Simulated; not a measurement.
# How the atoms sit in BaBi₃

BaBi₃ in the cubic space group Pm3̄m, with a = 5.012 Å. Cell and atoms were relaxed with LDA.

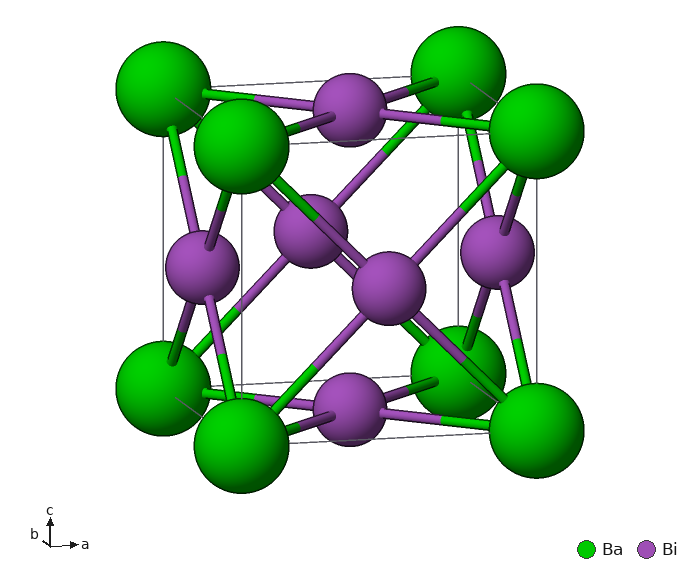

Thin lines mark the conventional cell.

Each Ba has twelve Bi neighbours, 3.54 Å away, at the corners of a regular cuboctahedron. Around each Bi lie four Ba, in a flat square, 3.54 Å away.

The conventional cell holds 1 formula unit in 125.9 Å³, which makes a density of 10.08 g/cm³. Whether BaBi₃ takes this structure at room conditions isn't tested here.

Cost of the run (cell relaxation, LDA, BaBi3, 4 atoms, k-mesh 8×8×8, cutoff 420 eV): 48 s of wall time on 1 thread of Arm Neoverse V1, shared host.
